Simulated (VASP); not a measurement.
# Electronic density of states of CaO

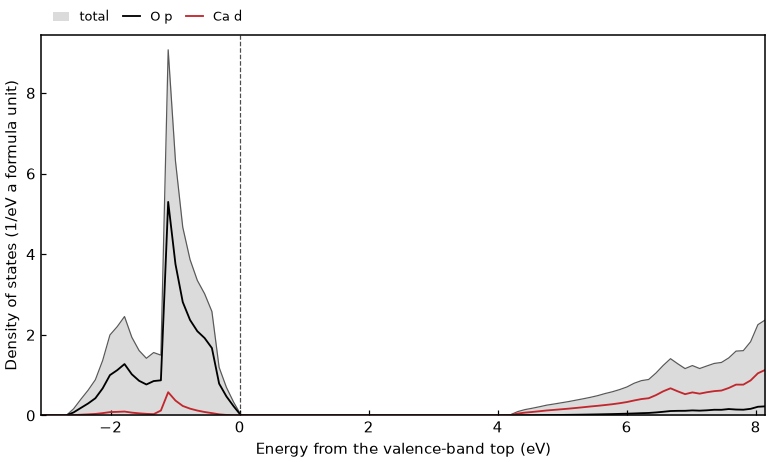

Lime (CaO), cubic, space group Fm3̄m (No. 225); a = 4.794 Å. An r²SCAN+rVV10 calculation by VASP (14 × 14 × 14 k-points). The cell was relaxed with r²SCAN+rVV10. Zero is the top of the valence band.

A gap of 4.15 eV parts the filled from the empty states on this mesh. From about −2.6 eV up to zero the filled states follow one another without a break and hold 6 electrons a formula unit; taken together they are mostly O p (about 60 %). The run's other 10 electrons a formula unit lie deeper. In the first eV above the gap the states are mainly Ca d (about 50 %). r²SCAN as a rule gives too small a gap, so the measured one is probably larger. Shares are parts of the total, and like the curves by orbital they count only what lies inside spheres round the atoms.

Cost of the run (VASP, SCF and DOS, r2SCAN+rVV10, CaO, 2 atoms, k-mesh 14×14×14, cutoff 520 eV): 6.4 min of wall time on 2 MPI ranks of AMD EPYC 7R43 (Zen 3), shared host.
